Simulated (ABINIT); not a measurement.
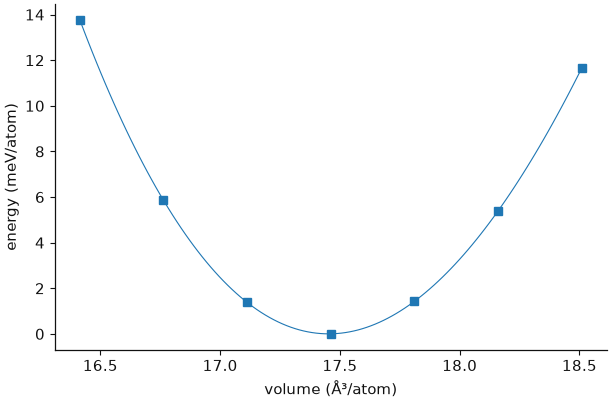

Energy against volume for CaAlSiH, space group P3m1 (No. 156).

A third-order Birch–Murnaghan fit gives V0 = 17.45 Å³/atom, B0 = 64.4 GPa and B′ = 4.0. The energy is 13.77 meV/atom at volume 16.41 Å³/atom and 11.66 meV/atom at 18.51 Å³/atom; the lowest computed point is at volume 17.46 Å³/atom (0.00 meV/atom).

Calculation (ABINIT 10.8.3): plane-wave DFT, no spin polarisation; energies at scaled volumes of the given cell, shape and fractions fixed, counted from the fit's minimum, third-order Birch-Murnaghan fit. Level: PBE.

```csv
setting,value
k mesh,8×8×6
occupations,Fermi–Dirac
smearing width,0.05 eV
potentials,JTH PAW PBE v2.0
wave cutoff,680.3 eV
program settings,ecut fine grid 1278.94 eV
```

Cell as given: a = 4.143 Å, b = 4.143 Å, c = 4.698 Å, α = 90.00°, β = 90.00°, γ = 120.00°; 4 atoms.

Note: pressures at fixed basis lie under the slope of the energies; shape and atomic fractions are frozen while scaling, which makes layered, chain and framework solids too stiff.

The PBE equation of state behind this (4 atoms in its input) took 5 min on one thread of Arm Neoverse V2. Launch command: `abinit run.abi > log 2>&1`. The host was shared, so the time is rough.
